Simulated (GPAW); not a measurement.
# AlAs (F-43m): how ε∞ follows the gap

The empty bands of AlAs (F-43m) are shifted up rigidly by Δ, and ε∞ is computed for each shift.

Cell: a, b, c = 4.003, 4.003, 4.003 Å (primitive vectors), 2 atoms.

Method: GPAW 26.7.0, PBE, RPA, k-mesh 13×13×13, local fields up to 70 eV, Lorentzian half width 0.12 eV.

Launch of the response step: `OMP_NUM_THREADS=1 python df.py`. The series took 3.2 min in all, its band step included, on 1 thread of Arm Neoverse V1, with other jobs on the host.

```tsv
Δ (eV)	ε∞
0.00	8.547
0.25	?
0.50	7.828
0.75	7.523
1.00	7.247
1.50	6.761
2.00	6.351
3.00	5.690
```

With one effective transition at E₀ and fixed dipole strength, ε∞ − 1 = A/(E₀ + Δ), so 1/(ε∞ − 1) is linear in Δ.

Working, on the rows shown:

| x = Δ (eV) | y = 1/(ε∞ − 1) |
| --- | --- |
| 0 | 0.132503 |
| 0.5 | 0.146456 |
| 0.75 | 0.153304 |
| 1 | 0.160077 |
| 1.5 | 0.173581 |
| 2 | 0.186881 |
| 3 | 0.21322 |

Means: x̄ = 1.25, ȳ = 0.16657. Σ(x − x̄)(y − ȳ) = 0.1645, Σ(x − x̄)² = 6.125. Slope = 0.1645 / 6.125 = 0.02687; intercept = ȳ − slope · x̄ = 0.13299. Turned back into ε∞, the line misses the rows shown by at most 0.028.

**Question.** Predict the last column of the withheld row from the fit.

**Answer.** At x = 0.25 the line gives y = 0.13971, that is 8.158. The run gave 8.169, so the interpolation is off by 0.011, 0.4 % of the range in the table.

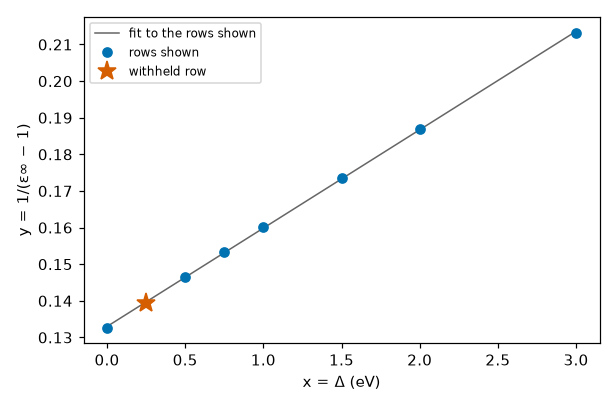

Refitted with all rows, the slope is 0.02689 and the intercept 0.13293. These give E₀ = intercept/slope = 4.9 eV, far above the least direct gap of 2.06 eV: most of the screening comes from transitions well over the edge. Over the first step ε∞ falls by 18 % per eV. Excitons are left out; PBE gaps are as a rule too small. The values come from a sum over the points of one k-mesh and carry its error, which grows as the direct gap shrinks. Spin-orbit coupling is left out.

[Logs are printed without paths, hosts, clocks, repeated set-up lines and the standing remarks that a program may print on its own settings, such as how far it seeks lower states.]
